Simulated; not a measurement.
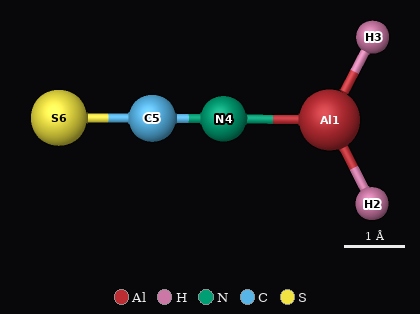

The structure (ball-and-stick view, seen on its broad side; atoms are numbered from 1 in the order of the input). Sticks mark near contacts.

# CH₂AlNS: single-point calculation

- system: CH₂AlNS (AlH2(NCS))
- method: RKS B97M-V/def2-TZVP

The geometry comes from this level: r2SCAN-D4/def2-TZVP.

### The input
```yaml
crystal:
  periodic: [false, false, false]
  atoms:
    - {symbol: Al, position_ang: [0.656011, 1.135239, 0.000540]}
    - {symbol: H, position_ang: [2.226293, 1.050767, 0.046581]}
    - {symbol: H, position_ang: [-0.192383, 2.459476, -0.038310]}
    - {symbol: N, position_ang: [-0.239283, -0.403137, -0.016318]}
    - {symbol: C, position_ang: [-0.834629, -1.440399, -0.003922]}
    - {symbol: S, position_ang: [-1.615999, -2.801947, 0.011430]}
basis:
  gaussian: {orbitals: def2-TZVP, initial_orbitals: start.molden}
hamiltonian: {xc: {name: B97M-V}}
scf: {omitted_lower_state_checks: [starts]}
output: {orbitals: {seedname: orbitals}}
```

Machine: 4 threads of Arm Neoverse V1, 95 GiB of memory available, shared host.

Launch command:
```bash
dft run in.yaml --threads 4 --pin off --events-out ev --progress --plain --max-ram 3916MiB
```

### Log
```
Functional definition: B97M-V
  name "B97M-V"
  cite "Mardirossian & Head-Gordon, J. Chem. Phys. 142, 074111 (2015) doi:10.1063/1.4907719"
  cite "Becke, J. Chem. Phys. 107, 8554 (1997) doi:10.1063/1.475007"
  cite "Vydrov & Van Voorhis, J. Chem. Phys. 133, 244103 (2010) doi:10.1063/1.3521275"
  # Of w^i u^j: cxij and so on, Table III.
  parameter cx00 = 1.000
  parameter cx01 = 1.308
  parameter cx02 = 1.901
  parameter cx10 = 0.416
  parameter cx11 = 3.070
  parameter css00 = 1.000
  parameter css02 = -1.855
  parameter css10 = -5.668
  parameter css32 = -20.497
  parameter css42 = -20.364
  parameter cos00 = 1.000
  parameter cos01 = 1.573
  parameter cos03 = -6.298
  parameter cos10 = 2.535
  parameter cos32 = -6.427
  parameter b = 6.0
  parameter c = 0.01
  gx(w, u) = cx00 + cx01*u + cx02*u^2 + (cx10 + cx11*u)*w
  gss(w, u) = css00 + css02*u^2 + css10*w + (css32*w^3 + css42*w^4)*u^2
  gos(w, u) = cos00 + cos01*u + cos03*u^3 + cos10*w + cos32*w^3*u^2
  exchange = spin_sum(e_x_unif_s*gx(b97_w, b97_u_x))
  correlation = spin_sum(e_c_pw_mod_same_spin*gss(b97_w, b97_u_same))
      + integral(e_c_pw_mod_opposite_spin*gos(b97_w_opposite, b97_u_opposite)) + vv10(b, c)
these checks for a lower state are left out or cut short: starts
943 factors; their error is unknown
mean field evaluation 1: about -19989.5264 eV, gradient 1.9e1 eV
mean field evaluation 2: about -19989.7529 eV, gradient 3.3e-1 eV
mean field evaluation 4: about -19989.7487 eV, gradient 1.7e-1 eV
mean field evaluation 8: about -19989.7488 eV, gradient 1.4e-5 eV
mean field -19989.74875864 eV, -734.6097173416 hartree, gradient 1.4e-5 eV, S^2 0.000000; 0 other end points of the search recorded, 0 dependent functions left out
reference -19989.74882210 eV, -734.6097196738 hartree; 22, 22 occupied and 126, 126 virtual orbitals, 943 factors
Total energy: -19989.74882210 eV, -734.6097196738 hartree
Checks for a lower state left out: starts
```

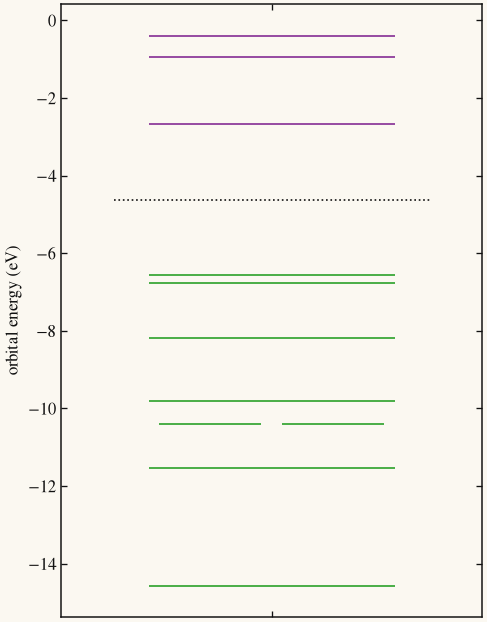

Orbital energies near the frontier; the dotted line parts filled from empty levels, and levels within 0.02 eV of each other stand side by side. Highest filled −6.57 eV, lowest empty −2.66 eV, 3.91 eV apart.

### Summary

```json
{"quantity": "outcome", "value": "converged"}
{"quantity": "total energy", "value": "−19989.7488 eV"}
{"quantity": "SCF solution under orbital rotations", "value": "stable"}
{"quantity": "HOMO", "value": "−6.57 eV"}
{"quantity": "LUMO", "value": "−2.66 eV"}
{"quantity": "wall time", "value": "3.5 s (CPU time 13 s)"}
{"quantity": "peak memory", "value": "0.23 GiB"}
```
